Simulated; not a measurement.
# The crystal structure of KCaF₃

KCaF₃ in the trigonal space group R3̄c, a = 6.192 Å and c = 14.978 Å. The picture shows the structure after relaxing cell and atoms with PBEsol.

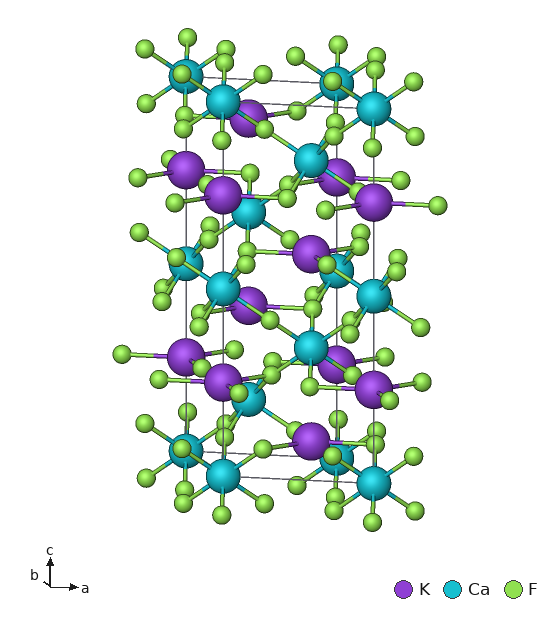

The frame is the conventional cell. Atoms beyond the cell are drawn where they complete the neighbours of those inside.

**By how many F atoms is K surrounded, and in which shape?** Three F, in a flat triangle, 2.63 Å away.

**How many F atoms surround each Ca, and how are they arranged?** Six F, at the corners of an octahedron, 2.23 Å away.

**And seen from F: to which atoms is it bound?** To two Ca and one K.

Whether KCaF₃ takes this structure at room conditions isn't tested here.

Measured cost: 27 s on 4 threads of Arm Neoverse V1, shared host (cell relaxation, PBEsol, KCaF3, 10 atoms, k-mesh 6×6×6, cutoff 420 eV).
